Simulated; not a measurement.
# Charge state +1 of Br_F in Cs2SiF6 (Fm-3m), part 2 of 3

How does the lattice of Cs2SiF6 (Fm-3m) respond to Br_F at charge +1, and which states lie at the filling edge? The model is a cell of 36 host atoms with 1 F taken out and 1 Br put in.

Plane-wave PAW DFT, PBEsol; relaxation and single points of a defect supercell at fixed charge in a uniform background.

So far. Step 2 (Geometry, PBEsol): After 100 cycles the residual stands at 0.0090, against 0.44 at cycle 51 and a least value of 0.0072. The cap of 100 cycles in the input ended the loop.

### 3. Relaxing the atoms

Level of this step: plane-wave PAW DFT, PBEsol; relaxation of all atoms of a defect supercell at fixed charge in a uniform background.

Each atom starts 0.08 Å or so off its site in a random direction: a symmetric start keeps its symmetry, and would miss off-centre moves and Jahn–Teller distortions. Forces are taken at one point at (¼, ¼, ¼). The cell holds 1 electron fewer than the neutral one, with a uniform background that keeps it neutral on the whole. The electron count is odd, so at least one spin is unpaired; this run locks the moment at 1 μB.

Run again with a Fermi–Dirac width of 0.01 eV in place of fixed occupations.

qp1_M1.relax_smeared/input.yaml reads:

```yaml
crystal:
  lattice:
    - [8.845254, 0.0, 0.0]
    - [0.0, 8.845254, 0.0]
    - [0.0, 0.0, 8.845254]
  atoms:
    - { symbol: Cs, position: [0.25, 0.25, 0.75] }
    - { symbol: Cs, position: [0.25, 0.75, 0.25] }
    - { symbol: Cs, position: [0.75, 0.25, 0.25] }
    - { symbol: Cs, position: [0.75, 0.75, 0.75] }
    - { symbol: Cs, position: [0.25, 0.25, 0.25] }
    - { symbol: Cs, position: [0.25, 0.75, 0.75] }
    - { symbol: Cs, position: [0.75, 0.25, 0.75] }
    - { symbol: Cs, position: [0.75, 0.75, 0.25] }
    - { symbol: Si, position: [0.0, 0.0, 0.0] }
    - { symbol: Si, position: [0.0, 0.5, 0.5] }
    - { symbol: Si, position: [0.5, 0.0, 0.5] }
    - { symbol: Si, position: [0.5, 0.5, 0.0] }
    - { symbol: F, position: [0.0, 0.30692113, 0.5] }
    - { symbol: F, position: [0.0, 0.80692113, 0.0] }
    - { symbol: F, position: [0.5, 0.30692113, 0.0] }
    - { symbol: F, position: [0.5, 0.80692113, 0.5] }
    - { symbol: F, position: [0.0, 0.0, 0.19307887] }
    - { symbol: F, position: [0.0, 0.5, 0.69307887] }
    - { symbol: F, position: [0.5, 0.0, 0.69307887] }
    - { symbol: F, position: [0.5, 0.5, 0.19307887] }
    - { symbol: F, position: [0.0, 0.0, 0.80692113] }
    - { symbol: F, position: [0.0, 0.5, 0.30692113] }
    - { symbol: F, position: [0.5, 0.0, 0.30692113] }
    - { symbol: F, position: [0.5, 0.5, 0.80692113] }
    - { symbol: F, position: [0.0, 0.19307887, 0.0] }
    - { symbol: F, position: [0.0, 0.69307887, 0.5] }
    - { symbol: F, position: [0.5, 0.19307887, 0.5] }
    - { symbol: F, position: [0.5, 0.69307887, 0.0] }
    - { symbol: F, position: [0.30692113, 0.0, 0.5] }
    - { symbol: F, position: [0.30692113, 0.5, 0.0] }
    - { symbol: F, position: [0.80692113, 0.0, 0.0] }
    - { symbol: F, position: [0.80692113, 0.5, 0.5] }
    - { symbol: F, position: [0.19307887, 0.0, 0.0] }
    - { symbol: F, position: [0.19307887, 0.5, 0.5] }
    - { symbol: F, position: [0.69307887, 0.0, 0.5] }
    - { symbol: F, position: [0.69307887, 0.5, 0.0] }
  supercell: [1, 1, 1]
  defects: [{ substitution: { at: 15, symbol: Br } }]
total_charge: 1
basis:
  ecutwfc: 420
  xc_grid: 2
hamiltonian:
  xc: pbesol
kpoints:
  mp_grid: { grid: [1, 1, 1], shift: [0.25, 0.25, 0.25] }
magnetization:
  spin_polarized: true
  initial_magnetization: 1
  spin_locking: { lock_magnetization: hard }
scf:
  occupations: { method: fermi_dirac, width: 0.01 }
  max_iter: 100
output:
  forces: true
  charged_corrections: { epsilon: 2.06, static_epsilon: 5.66 }
relax:
  f_tol: 0.02
  max_steps: 80
  random_displacement: { amplitude: 0.08, seed: 3943 }
checkpoint:
  write: "../qp1_M1.relax_smeared.run"
  compress: false
  write_wavefunctions: true
  write_every: 100000
```

On the command line:

```console
$ dft run input.yaml --threads 4 --pin off --max-ram 13189MiB --backend cpu --events-out ev --progress --plain --runs-dir out
```

Numbers of over 12 decimals in the logs are rounded to 6 here.

Log:

```text
[...]
Crystal: 36 atoms, lattice volume = 692.040 Å³
Basis set: ecut = 420 eV, 13517 PW (Γ), exchange–correlation on 120×120×120 points (8 copies of the dense FFT grid, shifted against one another)
Bands: 164, of which v1, the nominal top of the filled ones, is band 128 counted from 1 (127 counted from 0)
Symmetry: 1 space group operations
k-points: 1
[...]
Starting moments: Σ|m| = 1 μB on 36 of 36 sites
[...]
SCF iter   1: F=—  HF=-68385.777546 eV  |F-HF|=—  |Δ(HF+E_count)|=         —  Δρ=4.45e-2 (↑3.90e-2 ↓4.45e-2)  dr2=6.45e1  dr2_m=4.75e-1  M=1.000 μB ∫|m|=1.066 μB  β_m=0.30  ethr=3.10e-3  ⟨swp⟩=7.0  Hψ=1502  notcnv=0  defer=36
[...]
SCF iter  27: F=-68362.469442 eV  HF=-68362.469442 eV  |F-HF|=9.34e-8  |Δ(HF+E_count)|=   4.83e-9  Δρ=3.49e-6 (↑5.58e-7 ↓3.49e-6)  dr2=1.17e-7  dr2_m=1.89e-8  M=1.000 μB ∫|m|=1.055 μB  ethr=1.59e-10  ⟨swp⟩=2.0  Hψ=438  notcnv=0
SCF 1 converged in 27 iterations: F = -68362.469442 eV  dr2 = 1.17e-7
[...]
relax step   1: F+E_penalty+E_count = -68362.46944192 eV  Δ(F+E_penalty+E_count) = +0.000e0 eV  max|allowed force component| = 2.017e1 eV/Å  Δτ_max = 0.0000 Å  (27 SCF iters, dr2 threshold 1.00e-5 eV, accepted)
[... the SCF cycles and remarks between the steps are left out from here to the last step ...]
relax step   2: F+E_penalty+E_count = -68366.29710760 eV  Δ(F+E_penalty+E_count) = -3.828e0 eV  max|allowed force component| = 6.320e0 eV/Å  Δτ_max = 0.1949 Å  (28 SCF iters, dr2 threshold 1.00e-4 eV, accepted)
relax step   3: F+E_penalty+E_count = -68368.29369163 eV  Δ(F+E_penalty+E_count) = -1.997e0 eV  max|allowed force component| = 2.357e0 eV/Å  Δτ_max = 0.1945 Å  (18 SCF iters, dr2 threshold 1.00e-4 eV, accepted)
relax step   4: F+E_penalty+E_count = -68368.84688636 eV  Δ(F+E_penalty+E_count) = -5.532e-1 eV  max|allowed force component| = 1.186e0 eV/Å  Δτ_max = 0.1932 Å  (10 SCF iters, dr2 threshold 1.00e-4 eV, accepted)
relax step   5: F+E_penalty+E_count = -68369.01421881 eV  Δ(F+E_penalty+E_count) = -1.673e-1 eV  max|allowed force component| = 8.383e-1 eV/Å  Δτ_max = 0.2000 Å  (10 SCF iters, dr2 threshold 1.00e-4 eV, accepted)
relax step   6: F+E_penalty+E_count = -68369.13579433 eV  Δ(F+E_penalty+E_count) = -1.216e-1 eV  max|allowed force component| = 5.936e-1 eV/Å  Δτ_max = 0.2000 Å  (7 SCF iters, dr2 threshold 1.00e-4 eV, accepted)
relax step   7: F+E_penalty+E_count = -68369.20092038 eV  Δ(F+E_penalty+E_count) = -6.513e-2 eV  max|allowed force component| = 4.636e-1 eV/Å  Δτ_max = 0.1904 Å  (7 SCF iters, dr2 threshold 1.00e-4 eV, accepted)
relax step   8: F+E_penalty+E_count = -68369.25314050 eV  Δ(F+E_penalty+E_count) = -5.222e-2 eV  max|allowed force component| = 2.718e-1 eV/Å  Δτ_max = 0.1642 Å  (7 SCF iters, dr2 threshold 1.00e-4 eV, accepted)
relax step   9: F+E_penalty+E_count = -68369.29571179 eV  Δ(F+E_penalty+E_count) = -4.257e-2 eV  max|allowed force component| = 1.769e-1 eV/Å  Δτ_max = 0.1934 Å  (8 SCF iters, dr2 threshold 2.54e-5 eV, accepted)
relax step  10: F+E_penalty+E_count = -68369.30740565 eV  Δ(F+E_penalty+E_count) = -1.169e-2 eV  max|allowed force component| = 1.270e-1 eV/Å  Δτ_max = 0.1946 Å  (8 SCF iters, dr2 threshold 1.08e-5 eV, accepted)
relax step  11: F+E_penalty+E_count = -68369.30698510 eV  Δ(F+E_penalty+E_count) = +4.206e-4 eV  max|allowed force component| = 1.167e-1 eV/Å  Δτ_max = 0.0719 Å  (8 SCF iters, dr2 threshold 6.83e-6 eV, rejected (line search))
relax step  12: F+E_penalty+E_count = -68369.31198659 eV  Δ(F+E_penalty+E_count) = -4.581e-3 eV  max|allowed force component| = 5.228e-2 eV/Å  Δτ_max = 0.0360 Å  (9 SCF iters, accepted)
relax step  13: F+E_penalty+E_count = -68369.31208692 eV  Δ(F+E_penalty+E_count) = -1.003e-4 eV  max|allowed force component| = 6.121e-2 eV/Å  Δτ_max = 0.0526 Å  (9 SCF iters, dr2 threshold 4.63e-7 eV, accepted)
relax step  14: F+E_penalty+E_count = -68369.31392510 eV  Δ(F+E_penalty+E_count) = -1.838e-3 eV  max|allowed force component| = 2.702e-2 eV/Å  Δτ_max = 0.0297 Å  (8 SCF iters, dr2 threshold 6.35e-7 eV, accepted)
SCF iter   1: F=—  HF=-68369.314686 eV  |F-HF|=—  |Δ(HF+E_count)|=         —  Δρ=2.81e-4 (↑2.69e-4 ↓2.81e-4)  dr2=1.14e-3  dr2_m=2.51e-5  M=1.000 μB ∫|m|=1.075 μB  β_m=0.30  ethr=4.43e-6  ⟨swp⟩=5.0  Hψ=922  notcnv=0  defer=64
[...]
SCF iter   7: F=-68369.314111 eV  HF=-68369.314111 eV  |F-HF|=1.15e-9  |Δ(HF+E_count)|=   2.29e-8  Δρ=7.83e-7 (↑5.72e-7 ↓7.83e-7)  dr2=7.53e-9  dr2_m=6.34e-10  M=1.000 μB ∫|m|=1.075 μB  ethr=2.61e-11  ⟨swp⟩=2.0  Hψ=991  notcnv=0
SCF 15 converged in 7 iterations: F = -68369.314111 eV  dr2 = 7.53e-9
relax step  15: F+E_penalty+E_count = -68369.31411140 eV  Δ(F+E_penalty+E_count) = -1.863e-4 eV  max|allowed force component| = 1.342e-2 eV/Å  Δτ_max = 0.0076 Å  (7 SCF iters, accepted)
NSCF: frozen V_eff on 1 k-points
the band table was solved once a step of the walk had ended and its energy, with any forces and stress, was formed, with the checks that follow a solve (1539 applications of the Hamiltonian). They found nothing against the state; [...]
SCF converged after 7 iterations
Stability checked in part: among states of this total moment the steps that led to this state did not find it unstable. No probe was made; neither looks for a lower state of another moment (fixed_total_moment; see scf.lower_state_search)
Magnetization: 1.0000 μB (128.0000 up, 127.0000 down)
Absolute magnetization: 1.0622 μB (∫|ρ↑−ρ↓|, with the PAW one-centre terms)
[...]
Per-site moments (μB) at R_I (Å): [(5.580737119542814e-5, 1.257547), (0.00586792, 1.236117), (0.000151449, 1.259064), [... 33 left out ...]
Free energy (F): -68369.314111 eV
[...]
Internal energy: -68369.314111 eV  (E = F + TS)
E sigma→0 (E₀):  -68369.314111 eV
Entropy (-TS):   -0.000001 eV (-0.000 meV/atom)
Fermi energy:    2.393554 (↑ 5.241850, ↓ 2.393554) eV
[...]
--- Forces (eV/Å), atoms counted from 1 ---
  atom   1  Cs     0.00094067    -0.00124214     0.00157944
  atom   2  Cs    -0.00347149    -0.00153227    -0.00224878
  atom   3  Cs     0.00011439     0.00074017    -0.00262961
  atom   4  Cs     0.00274588     0.00034132     0.00541763
  atom   5  Cs     0.00031957    -0.00003115    -0.00121524
  atom   6  Cs    -0.00227111    -0.00131307     0.00218961
  atom   7  Cs     0.00012185    -0.00024314     0.00317973
  atom   8  Cs     0.00424349    -0.00044106    -0.00551472
  atom   9  Si    -0.01341505     0.00053825     0.00077524
  atom  10  Si    -0.01249357     0.00305918     0.00373260
  atom  11  Si    -0.00629495     0.00123449     0.00332686
  atom  12  Si     0.00026437    -0.01035706    -0.00006368
  atom  13  F      0.00374704    -0.00225988    -0.00076887
  atom  14  F      0.00173800     0.00084979    -0.00001263
  atom  15  F     -0.00028225     0.00391670     0.00054551
  atom  16  Br    -0.00513868    -0.00372553     0.00437597
  atom  17  F      0.00147323    -0.00074241     0.00234738
  atom  18  F      0.00100319     0.00066223    -0.00367841
  atom  19  F      0.00032604    -0.00182620    -0.00353850
  atom  20  F      0.00080910     0.00019910     0.00649108
  atom  21  F      0.00080462    -0.00039919    -0.00327584
  atom  22  F      0.00196494     0.00080449     0.00152415
  atom  23  F      0.00007475    -0.00142302     0.00190215
  atom  24  F      0.00032993     0.00144773    -0.00894714
  atom  25  F      0.00051463    -0.00124497    -0.00025921
  atom  26  F      0.00334346     0.00018349    -0.00117584
  atom  27  F      0.00026214     0.00048206    -0.00145067
  atom  28  F     -0.00058609     0.00238233    -0.00021044
  atom  29  F      0.00140579     0.00603832     0.00015230
  atom  30  F      0.00281121     0.00112551     0.00034783
  atom  31  F      0.00249321    -0.00051762    -0.00031538
  atom  32  F      0.00308912     0.00249097    -0.00126713
  atom  33  F      0.00325406    -0.00124605    -0.00010452
  atom  34  F      0.00288913     0.00045471    -0.00069788
  atom  35  F      0.00481775     0.00074948    -0.00024272
  atom  36  F     -0.00189091     0.00088258    -0.00030056
  max |Σ_I F_I| component: 5.74e-5 eV/Å
--- Charged-cell corrections in eV (Makov–Payne, q = +1.000 e, ε = 5.660) ---
  F (periodic)     = -68369.314111  (uncorrected; the corrections below are reported, never added to it)
  E_corr1          = +0.408037  (monopole, q²α_M/2εL)
  F Makov-Payne    = -68368.906074  (F + E_corr1; no measured alignment; for a localised charge, not one spread in a band: unchecked)
  no potential alignment in this run, which stands beside a crystal: run the host's input off dft write-host-input, and read the two finished runs by dft place-levels (neither reads a slab, a wire or a sheet, whose cell leaves a vacuum)
--- Band table (eV) ---
[...]
--- Relaxed structure (15 steps of the walk, 14 accepted, 0 SCFs on fresh bases) ---
  F+E_penalty+E_count = -68369.31411140 eV   max|allowed force component| = 1.342e-2 eV/Å
  atoms:
    - { symbol: Cs, position: [0.243973, 0.265153, 0.753450] }
    - { symbol: Cs, position: [0.242470, 0.751290, 0.233381] }
    - { symbol: Cs, position: [0.755299, 0.261027, 0.243821] }
    - { symbol: Cs, position: [0.764092, 0.758143, 0.773955] }
    - { symbol: Cs, position: [0.244220, 0.264611, 0.247410] }
    - { symbol: Cs, position: [0.241738, 0.751701, 0.767031] }
    - { symbol: Cs, position: [0.754858, 0.260729, 0.756430] }
    - { symbol: Cs, position: [0.763802, 0.758185, 0.226857] }
    - { symbol: Si, position: [0.006555, 0.017413, 0.000432] }
    - { symbol: Si, position: [-0.006317, 0.515176, 0.500042] }
    - { symbol: Si, position: [0.505133, 0.011279, 0.500290] }
    - { symbol: Si, position: [0.499546, 0.495910, 0.000289] }
    - { symbol: F, position: [-0.007635, 0.322642, 0.500029] }
    - { symbol: F, position: [0.007033, 0.822757, 0.000491] }
    - { symbol: F, position: [0.499291, 0.302666, 0.000276] }
    - { symbol: Br, position: [0.518529, 0.626104, 0.500466] }
    - { symbol: F, position: [0.005894, 0.015854, 0.193072] }
    - { symbol: F, position: [-0.008534, 0.513407, 0.692690] }
    - { symbol: F, position: [0.505764, -0.014835, 0.686628] }
    - { symbol: F, position: [0.499611, 0.494533, 0.191406] }
    - { symbol: F, position: [0.005974, 0.015767, 0.807767] }
    - { symbol: F, position: [-0.007280, 0.513575, 0.307418] }
    - { symbol: F, position: [0.505948, -0.014141, 0.313879] }
    - { symbol: F, position: [0.498597, 0.494538, 0.809210] }
    - { symbol: F, position: [0.004982, 0.210065, 0.000351] }
    - { symbol: F, position: [-0.010615, 0.706071, 0.500160] }
    - { symbol: F, position: [0.495217, 0.194767, 0.500641] }
    - { symbol: F, position: [0.499494, 0.689430, 0.000272] }
    - { symbol: F, position: [0.326034, -0.042941, 0.500120] }
    - { symbol: F, position: [0.305141, 0.497305, 0.000742] }
    - { symbol: F, position: [0.813322, 0.015480, 0.000408] }
    - { symbol: F, position: [0.795593, 0.510692, 0.499251] }
    - { symbol: F, position: [0.198944, 0.016760, 0.000423] }
    - { symbol: F, position: [0.186852, 0.515618, 0.500730] }
    - { symbol: F, position: [0.688601, -0.022908, 0.500312] }
    - { symbol: F, position: [0.693572, 0.497108, -0.000171] }
```

Wall time 2.8 min (4 threads of Arm Neoverse V2, shared host); peak memory 1.5 GiB; 11 min of CPU time.

Step by step:

| step | energy less that of the first step (eV) | largest force component (eV/Å) |
| --- | --- | --- |
| 1 | 0.0000 | 20.1676 |
| 2 | -3.8277 | 6.3202 |
| 3 | -5.8243 | 2.3570 |
| 4 | -6.3774 | 1.1858 |
| 5 | -6.5448 | 0.8383 |
| 6 | -6.6664 | 0.5936 |
| 7 | -6.7315 | 0.4636 |
| 8 | -6.7837 | 0.2718 |
| 9 | -6.8263 | 0.1769 |
| 10 | -6.8380 | 0.1270 |
| 11 | -6.8375 | 0.1167 |
| 12 | -6.8425 | 0.0523 |
| 13 | -6.8426 | 0.0612 |
| 14 | -6.8445 | 0.0270 |
| 15 | -6.8447 | 0.0134 |

Relaxation step 11 was tried and not accepted.

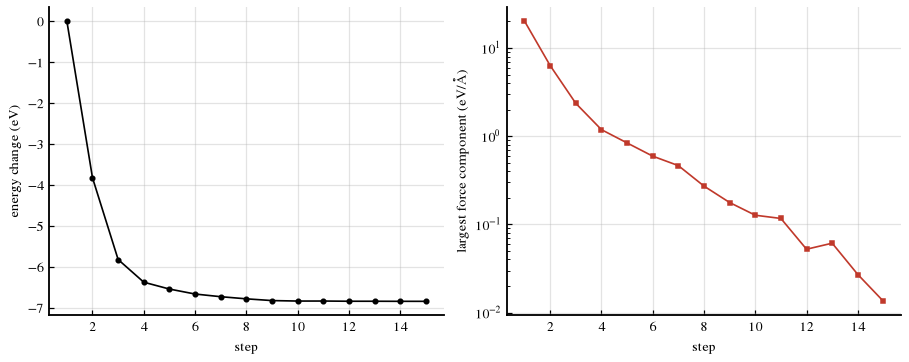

Energy and largest force along the relaxation.

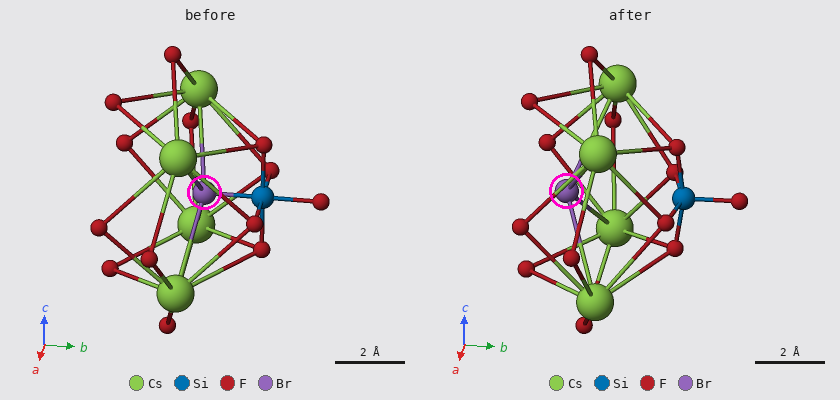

Before and after: the atoms that start within 5 Å of the centre. Br16, which moves most, is ringed if it is among them.

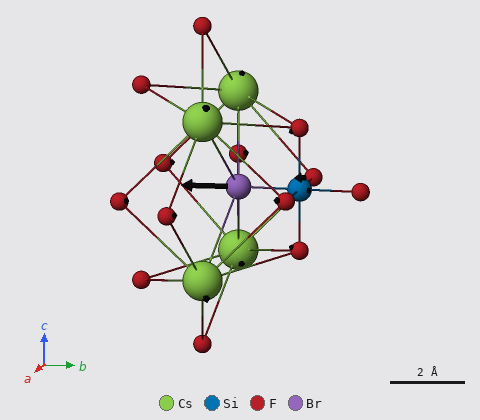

Displacements in the relaxation from the typed sites near the centre, scaled, the mean shift taken out; the longest in the cell stands for 1.60 Å.

The atoms that moved most (Å, from the sites as typed, ahead of the random displacement, the mean shift of all atoms taken out):

| atom | dx | dy | dz | length |
| --- | --- | --- | --- | --- |
| Br16 | 0.155 | -1.597 | 0.002 | 1.605 |
| F29 | 0.160 | -0.378 | -0.001 | 0.410 |
| Cs4 | 0.116 | 0.074 | 0.209 | 0.251 |
| Cs8 | 0.113 | 0.075 | -0.207 | 0.248 |
| F35 | -0.048 | -0.200 | 0.000 | 0.206 |
| Cs6 | -0.082 | 0.017 | 0.148 | 0.170 |
| Cs2 | -0.075 | 0.014 | -0.149 | 0.168 |
| Si9 | 0.049 | 0.156 | 0.001 | 0.164 |

Final coordinates:

```xyz
36
Lattice="8.8453 0.0000 0.0000 0.0000 8.8453 0.0000 0.0000 0.0000 8.8453" Properties=species:S:1:pos:R:3 pbc="T T T"
Cs    2.1580    2.3453    6.6645
Cs    2.1447    6.6453    2.0643
Cs    6.6808    2.3088    2.1567
Cs    6.7586    6.7060    6.8458
Cs    2.1602    2.3406    2.1884
Cs    2.1382    6.6490    6.7846
Cs    6.6769    2.3062    6.6908
Cs    6.7560    6.7063    2.0066
Si    0.0580    0.1540    0.0038
Si   -0.0559    4.5569    4.4230
Si    4.4680    0.0998    4.4252
Si    4.4186    4.3865    0.0026
F    -0.0675    2.8539    4.4229
F     0.0622    7.2775    0.0043
F     4.4164    2.6772    0.0024
Br    4.5865    5.5381    4.4267
F     0.0521    0.1402    1.7078
F    -0.0755    4.5412    6.1270
F     4.4736   -0.1312    6.0734
F     4.4192    4.3743    1.6930
F     0.0528    0.1395    7.1449
F    -0.0644    4.5427    2.7192
F     4.4752   -0.1251    2.7763
F     4.4102    4.3743    7.1577
F     0.0441    1.8581    0.0031
F    -0.0939    6.2454    4.4240
F     4.3803    1.7228    4.4283
F     4.4181    6.0982    0.0024
F     2.8838   -0.3798    4.4237
F     2.6991    4.3988    0.0066
F     7.1940    0.1369    0.0036
F     7.0372    4.5172    4.4160
F     1.7597    0.1482    0.0037
F     1.6528    4.5608    4.4291
F     6.0909   -0.2026    4.4254
F     6.1348    4.3970   -0.0015
```

The largest force component ends at 0.0134 eV/Å, within the tolerance of 0.02 eV/Å. The energy fell by 6.84 eV, counted from the randomly displaced start.

Neighbours of Br16 at the end:

| atom | distance (Å) |
| --- | --- |
| F32 | 2.655 |
| F24 | 2.974 |
| F20 | 2.976 |
| F34 | 3.092 |
| F29 | 3.387 |
| Si11 | 3.409 |
| F35 | 3.450 |
| Cs8 | 3.454 |
| Cs4 | 3.455 |

Among the bonds that opened: Si11–Br16 1.71 to 3.41 Å.

(Continued in part 3 of 3.)

[Logs are printed without paths, hosts, clocks, repeated set-up lines and the standing remarks that a program may print on its own settings, such as how far it seeks lower states.]

[Hosts, paths, dates, database ids (printed as entryN), source tags and the programs' standing remarks are cut or masked in the printed files.]

[A defect's name tells the site on which it was built; relaxed atoms can leave that site.]

[For some hosts the program warned that the k-mesh of the response run may be too coarse for force constants and the static dielectric constant; such warnings are not shown here.]
